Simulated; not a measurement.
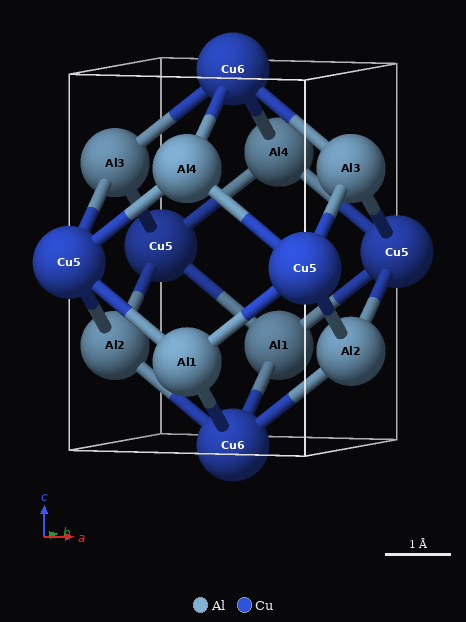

*The structure as given in the input (ball-and-stick view of the cell of the calculation, seen at an oblique angle; atoms are numbered from 1 in the order of the input).*

Single-point calculation of Al₂Cu

- system: Al₂Cu (6 atoms in the cell)
- method: DFT, PBEsol, plane waves, PAW, Ueff = 3 eV on Cu d, no spin polarisation

The structure derives from a Materials Project entry. Figures and captions count atoms from 1; the log counts them from 0 in places.

## The input
```yaml
crystal:
  lattice:
    - [2.7486516649, 2.7486516649, 0.0]
    - [-2.8867537184, 2.8867537184, 0.0]
    - [0.0, 0.0, 5.82185057]
  atoms:
    - { symbol: Al, position: [0.5, 0.0, 0.2430666103] }
    - { symbol: Al, position: [0.0, 0.5, 0.2569333897] }
    - { symbol: Al, position: [0.0, 0.5, 0.7430666103] }
    - { symbol: Al, position: [0.5, 0.0, 0.7569333897] }
    - { symbol: Cu, position: [0.0, 0.0, 0.5] }
    - { symbol: Cu, position: [0.5, 0.5, 0.0] }
basis:
  ecutwfc: 420
kpoints:
  mp_grid: { grid: [10, 10, 6] }
hamiltonian:
  xc: pbesol
  hubbard: { sites: [{ species: Cu, l: d, u_eff: 3.0 }], double_counting: amf }
scf:
  occupations: { method: gaussian, width: 0.1 }
  mixing: { algorithm: broyden, beta: 0.05 }
  initial_density: { chi_scale: 0.0 }
output:
  forces: true
  eigenvalues: true
  stress: true
```

Command:
```bash
dft run input.yaml --threads 1 --pin off --max-ram 2560MiB --backend cpu --events-out ev --progress --plain --runs-dir out
```

## Output
```
Al: projections on atomic orbitals take those of the free atom [Ne] 3s2 3p1, of charge +0.00 (hamiltonian.pseudopotentials.projection_atoms); the dataset's partial waves leave at most 3.3e-8 of an orbital's norm unspanned inside its sphere
Cu: projections on atomic orbitals take those of the free atom [Ne] 3s2 3p6 3d10 4s1, of charge +0.00 (hamiltonian.pseudopotentials.projection_atoms); the dataset's partial waves leave at most 2.0e-6 of an orbital's norm unspanned inside its sphere
Engine: dft, x86_64-unknown-linux-gnu
Pseudopotentials: kind: paw
Pseudopotential: Al, paw, valence charge 3, recommended cutoff 420 eV (normal), Al.paw
Pseudopotential: Cu, paw, valence charge 19, recommended cutoff 420 eV (normal), Cu.paw
Functional definition: PBEsol
  exchange = pbesol_x
  correlation = pbesol_c
Crystal: 6 atoms, lattice volume = 92.389 Å³
Basis set: ecut = 420 eV, 1827 PW (Γ), exchange–correlation on 54×60×80 points (8 copies of the dense FFT grid, shifted against one another)
Bands: 31, of which v1, the nominal top of the filled ones, is band 25 counted from 1 (24 counted from 0)
Symmetry: 16 space group operations
Space group: Immm (ITA 71), of the structure as read, at distance tolerance 4.5e-5 Å
k-points: 144 of 600
Non-local potential: Al, projectors of the file, l = 0: 2, l = 1: 2, l = 2: 1
Non-local potential: Cu, projectors of the file, l = 0: 3, l = 1: 2, l = 2: 3, l = 3: 1
PAW form: soft (Blöchl's): semilocal exchange-correlation on the pseudo side does not see the compensation charge
PAW frozen core: Al, regenerated for the run's functional, and the local potential with it (the file was generated under x = pbe(κ = 0.804, μ = 0.2195149727645171), c = pbe(β = 0.06672455060314922))
PAW frozen core: Cu, regenerated for the run's functional, and the local potential with it (the file was generated under x = pbe(κ = 0.804, μ = 0.2195149727645171), c = pbe(β = 0.06672455060314922))
PAW one-centre angular grid: Al, 110 points (default); XC on 64 Gauss nodes
PAW one-centre angular grid: Cu, 590 points (default); XC on 64 Gauss nodes
Initial density: superposition of atomic densities (chi_scale 0, normalization cell)
Initial wavefunctions: pseudopotential atomic-orbital guess
Functional: x = pbesol(κ = 0.804, μ = 0.12345679012345678), c = pbesol(β = 0.046)
SCF iter   1: F=—  HF=-15282.552886 eV  |F-HF|=—  |Δ(HF+E_count)|=         —  Δρ=2.91e-1  dr2=5.31e1  ethr=3.10e-3  ⟨swp⟩=7.0  Hψ=20390  notcnv=0  defer=5
preconditioner: auto → Kerker (q_TF=auto, 2.463 Å⁻¹)  [metal: Δε(μ)=0.013 eV  Ē_g=6.320 eV  σ=0.100 eV  W_gap=0.07  n_scr=20 (ndim 8)  ℏωp=22.5 eV  f_vac=0.000  D(μ)=2.01/eV (n_scr^D=14)]
SCF iter   2: F=—  HF=-15280.133685 eV  |F-HF|=—  |Δ(HF+E_count)|=    2.42e0  Δρ=2.11e-1  dr2=2.80e1  ethr=3.10e-3  ⟨swp⟩=2.0  Hψ=7680  notcnv=0  defer=182  κ⁻¹=1.0e0(r=1)
SCF iter   3: F=—  HF=-15277.506250 eV  |F-HF|=—  |Δ(HF+E_count)|=    2.63e0  Δρ=4.83e-2  dr2=1.71e0  ethr=3.10e-3  ⟨swp⟩=2.9  Hψ=9499  notcnv=0  defer=182  κ⁻¹=2.6e-4(r=2)
SCF iter   4: F=—  HF=-15277.549308 eV  |F-HF|=—  |Δ(HF+E_count)|=   4.31e-2  Δρ=4.23e-2  dr2=8.24e-1  ethr=3.10e-3  ⟨swp⟩=2.0  Hψ=8241  notcnv=0  defer=186  κ⁻¹=3.6e-5(r=3)
SCF iter   5: F=—  HF=-15277.016518 eV  |F-HF|=—  |Δ(HF+E_count)|=   5.33e-1  Δρ=7.52e-2  dr2=3.33e0  ethr=1.65e-3  ⟨swp⟩=2.1  Hψ=8106  notcnv=0  defer=186  κ⁻¹=1.4e-6(r=4)
SCF iter   6: F=—  HF=-15276.778582 eV  |F-HF|=—  |Δ(HF+E_count)|=   2.38e-1  Δρ=3.73e-2  dr2=8.75e-1  ethr=1.65e-3  ⟨swp⟩=2.0  Hψ=7415  notcnv=0  defer=184  κ⁻¹=7.3e-7(r=5)
SCF iter   7: F=—  HF=-15276.832781 eV  |F-HF|=—  |Δ(HF+E_count)|=   5.42e-2  Δρ=3.35e-2  dr2=7.23e-1  ethr=1.65e-3  ⟨swp⟩=1.0  Hψ=5103  notcnv=0  defer=182  κ⁻¹=1.4e-7(r=6)
SCF iter   8: F=—  HF=-15276.833940 eV  |F-HF|=—  |Δ(HF+E_count)|=   1.16e-3  Δρ=2.69e-2  dr2=4.82e-1  ethr=1.45e-3  ⟨swp⟩=1.0  Hψ=4282  notcnv=0  defer=182  κ⁻¹=1.0e-8(r=7)
SCF iter   9: F=—  HF=-15276.765525 eV  |F-HF|=—  |Δ(HF+E_count)|=   6.84e-2  Δρ=7.27e-3  dr2=2.91e-2  ethr=9.64e-4  ⟨swp⟩=2.0  Hψ=6636  notcnv=0  defer=182  κ⁻¹=2.1e-9(r=8)
SCF iter  10: F=—  HF=-15276.772124 eV  |F-HF|=—  |Δ(HF+E_count)|=   6.60e-3  Δρ=5.09e-3  dr2=1.71e-2  ethr=5.82e-5  ⟨swp⟩=2.2  Hψ=7306  notcnv=0  defer=178  κ⁻¹=1.2e-9(r=8)
SCF iter  11: F=—  HF=-15276.773667 eV  |F-HF|=—  |Δ(HF+E_count)|=   1.54e-3  Δρ=8.36e-3  dr2=4.38e-2  ethr=3.43e-5  ⟨swp⟩=2.1  Hψ=5385  notcnv=0  defer=178  κ⁻¹=3.8e-9(r=8)
SCF iter  12: F=—  HF=-15276.768741 eV  |F-HF|=—  |Δ(HF+E_count)|=   4.93e-3  Δρ=1.56e-3  dr2=1.49e-3  ethr=3.43e-5  ⟨swp⟩=2.5  Hψ=6525  notcnv=0  defer=178  κ⁻¹=6.4e-9(r=8)
SCF iter  13: F=—  HF=-15276.768781 eV  |F-HF|=—  |Δ(HF+E_count)|=   3.96e-5  Δρ=1.53e-3  dr2=1.40e-3  ethr=2.98e-6  ⟨swp⟩=1.0  Hψ=4280  notcnv=0  defer=178  κ⁻¹=4.0e-8(r=8)
SCF iter  14: F=—  HF=-15276.767736 eV  |F-HF|=—  |Δ(HF+E_count)|=   1.05e-3  Δρ=7.65e-4  dr2=3.97e-4  ethr=2.80e-6  ⟨swp⟩=2.0  Hψ=7860  notcnv=0  defer=178  κ⁻¹=5.2e-9(r=8)
SCF iter  15: F=—  HF=-15276.767705 eV  |F-HF|=—  |Δ(HF+E_count)|=   3.05e-5  Δρ=5.05e-4  dr2=1.80e-4  ethr=7.95e-7  ⟨swp⟩=1.0  Hψ=4280  notcnv=0  defer=178  κ⁻¹=6.8e-10(r=8)
SCF iter  16: F=—  HF=-15276.767758 eV  |F-HF|=—  |Δ(HF+E_count)|=   5.25e-5  Δρ=1.89e-4  dr2=2.89e-5  ethr=3.61e-7  ⟨swp⟩=2.0  Hψ=6713  notcnv=0  defer=178  κ⁻¹=1.0e-9(r=8)
SCF iter  17: F=—  HF=-15276.767675 eV  |F-HF|=—  |Δ(HF+E_count)|=   8.24e-5  Δρ=2.23e-5  dr2=2.81e-7  ethr=5.78e-8  ⟨swp⟩=2.0  Hψ=7873  notcnv=0  defer=178  κ⁻¹=2.1e-8(r=8)
SCF iter  18: F=—  HF=-15276.767672 eV  |F-HF|=—  |Δ(HF+E_count)|=   2.85e-6  Δρ=5.71e-6  dr2=1.52e-8  ethr=2.00e-10  ⟨swp⟩=10.7  Hψ=22245  notcnv=0  κ⁻¹=3.0e-9(r=8)
SCF iter  19: F=—  HF=-15276.767672 eV  |F-HF|=—  |Δ(HF+E_count)|=   3.76e-8  Δρ=4.91e-6  dr2=1.44e-8  ethr=3.03e-11  ⟨swp⟩=3.0  Hψ=12235  notcnv=0  κ⁻¹=9.5e-10(r=8)
SCF iter  20: F=-15276.767673 eV  HF=-15276.767673 eV  |F-HF|=3.52e-9  |Δ(HF+E_count)|=   1.08e-7  Δρ=1.95e-6  dr2=3.73e-9  ethr=2.89e-11  ⟨swp⟩=4.5  Hψ=15847  notcnv=0
SCF 1 converged in 20 iterations: F = -15276.767673 eV  dr2 = 3.73e-9
  greatest PAW one-centre occupation: 1.000 electrons in one spin orbital (limit 2), on the Cu atom at site 5 (counted from 0), in its partial waves of l = 0
```

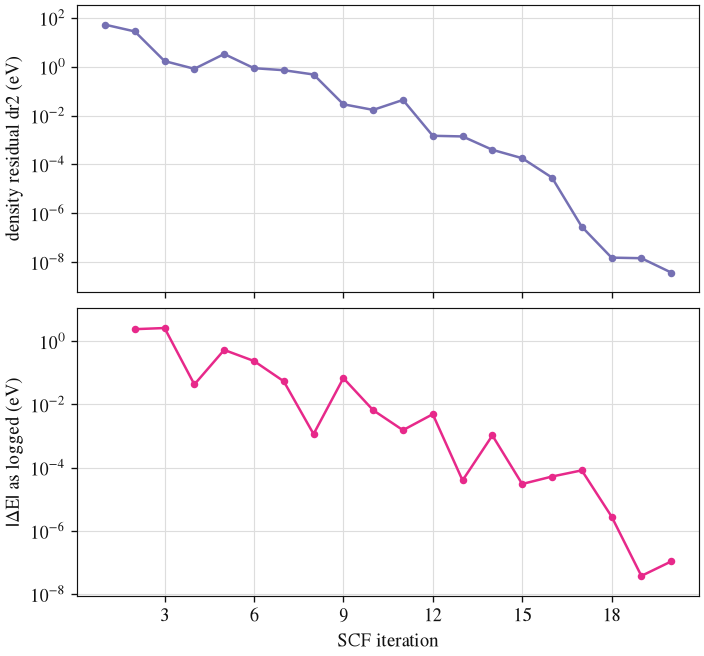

*Convergence of the self-consistent field: density residual dr2 and size of the energy change against the SCF iteration.*

The residual falls unevenly and jumps up by a factor of two or more 2 times on the way down.

```
SCF converged after 20 iterations
Stability not checked: this state was not tested for a lower state beside it, because the mixer in use, unlike msr1, does not test its closes by its own steps (another_mixer; see scf.mixing.algorithm and scf.lower_state_search)
Free energy (F): -15276.767673 eV
Harris-Foulkes:  -15276.767673 eV  (|F-HF|=3.52e-9)
Internal energy: -15276.759260 eV  (E = F + TS)
E sigma→0 (E₀):  -15276.763466 eV
Entropy (-TS):   -0.008412 eV (-1.402 meV/atom)
Fermi energy:    9.617635 eV
--- Per-component energies (eV) ---
  E_band       = -974.489684
  E_kinetic    = 695.240222
  E_local      = -11718.307018  (includes V_loc(G=0)·N_el)
  E_nonlocal   = 807.259859
  E_hartree    = 5240.697251
  E_xc         = -339.397559
  E_vxc        = -352.430498  (∫ρ·V_xc dr)
  E_hubbard    = -0.005352  (on-site DFT+U / exact-exchange correction)
  E_vhub       = -0.010704  (the Hubbard potential's part of the band-sum identity)
  E_paw        = -5057.558697  (= ΣΔE_a)
  E_vpaw       = -887.628420  (= ΣTr[D̂ρ^β])
  E_aug_tail   = 0.000465  (compensation charges beyond the density's cutoff)
  E_ewald      = -4905.177392
  E_core_change = 0.488960  (= ΣΔE_core)
  E_smearing   = -0.008412  (= −TS)
  E_closure    = -0.000000  (closes the sum)
  Σ components = -15276.767673   (vs F -15276.767673, Δ=0.00e0)
DFT+U double counting: amf (around mean field; hamiltonian.hubbard.double_counting)
--- Forces (eV/Å), atoms counted from 1 ---
  atom   1  Al     0.00000000    -0.00000000    -0.00022656
  atom   2  Al    -0.00000000     0.00000000     0.00022656
  atom   3  Al     0.00000000    -0.00000000    -0.00022656
  atom   4  Al    -0.00000000     0.00000000     0.00022656
  atom   5  Cu     0.00000000    -0.00000000     0.00000000
  atom   6  Cu     0.00000000    -0.00000000     0.00000000
  max |Σ_I F_I| component: 4.34e-19 eV/Å
--- Stress (GPa, compression-positive) ---
        2.744541       2.730140       0.000000
        2.730140       2.744541      -0.000000
       -0.000000      -0.000000       0.025949
  P = ⅓ Tr σ = 1.8383 GPa (18.383 kbar)
--- Band table (eV; the first three rows and the last of 144) ---
  k-point 0: bands = ["-104.0548", "-104.0548", "-61.5684", "-61.5683", "-61.5453", "-61.5453", "-61.5452", "-61.5451", "-0.8479", "3.0784", "3.5223", "4.4319", "4.9003", "4.9562", "4.9693", "5.4187", "5.4404", "5.4727", "5.4829", "5.6349", "5.6631", "7.3099", "8.0853", "10.1207", "11.4103", "12.1525", "12.1593", "12.1802", "12.7776", "12.8483", "12.9448"]
  k-point 1: bands = ["-104.0548", "-104.0548", "-61.5684", "-61.5683", "-61.5453", "-61.5453", "-61.5452", "-61.5451", "-0.7264", "2.0898", "4.4211", "4.4822", "4.9214", "4.9217", "4.9895", "5.3898", "5.3937", "5.3997", "5.4930", "5.6247", "5.9667", "7.5050", "8.2599", "10.1936", "10.8549", "11.4988", "11.5719", "11.6192", "12.3405", "13.6546", "14.3953"]
  k-point 2: bands = ["-104.0548", "-104.0548", "-61.5684", "-61.5683", "-61.5453", "-61.5453", "-61.5451", "-61.5451", "-0.3632", "1.0624", "4.5618", "4.8259", "4.9849", "4.9871", "5.0501", "5.2465", "5.2733", "5.3197", "5.5207", "5.5967", "7.1124", "8.0231", "8.7471", "9.7237", "10.4094", "10.4213", "10.4323", "11.4817", "11.7756", "13.1047", "15.3014"]
  k-point 143: bands = ["-104.0548", "-104.0548", "-61.5683", "-61.5683", "-61.5453", "-61.5453", "-61.5453", "-61.5453", "3.8861", "3.8861", "4.0190", "4.0190", "4.3283", "4.3283", "4.5958", "4.5958", "5.4937", "5.4937", "5.7172", "5.7172", "5.9401", "5.9401", "6.0117", "6.0117", "7.0331", "7.0331", "13.4741", "13.4741", "13.7390", "13.7390", "14.3590"]
Occupation matrices written to [file]
```

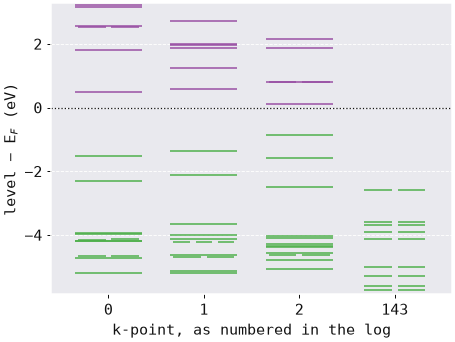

*Kohn–Sham levels near the Fermi level (dotted) at the few k-points that the log prints; levels within 0.02 eV of each other stand side by side.*

The system is metallic on the full mesh.

## Results in brief

- outcome: converged
- space group (tolerance 0.01 Å): Immm (71)
- electrons treated: 50
- free energy: −15276.7677 eV
- Fermi energy: 9.618 eV
- gap on the k-point mesh: none (metallic)
- pressure: 1.84 GPa
- largest force (length of the vector): under 0.001 eV/Å
- hardware: 1 thread of Intel Xeon @ 2.50GHz (Skylake/Cascade Lake), 64 GiB of memory available, shared host
- wall time: 53 s
- peak memory: 0.9 GiB

Settings chosen away from the usual ones: scf.mixing.algorithm set to broyden; scf.mixing.beta set to 0.05; scf.initial_density.chi_scale set to 0.0; hamiltonian.hubbard set to {"sites": [{"species": "Cu", "l": "d", "u_eff": 3.0}], "double_counting": "amf"}.
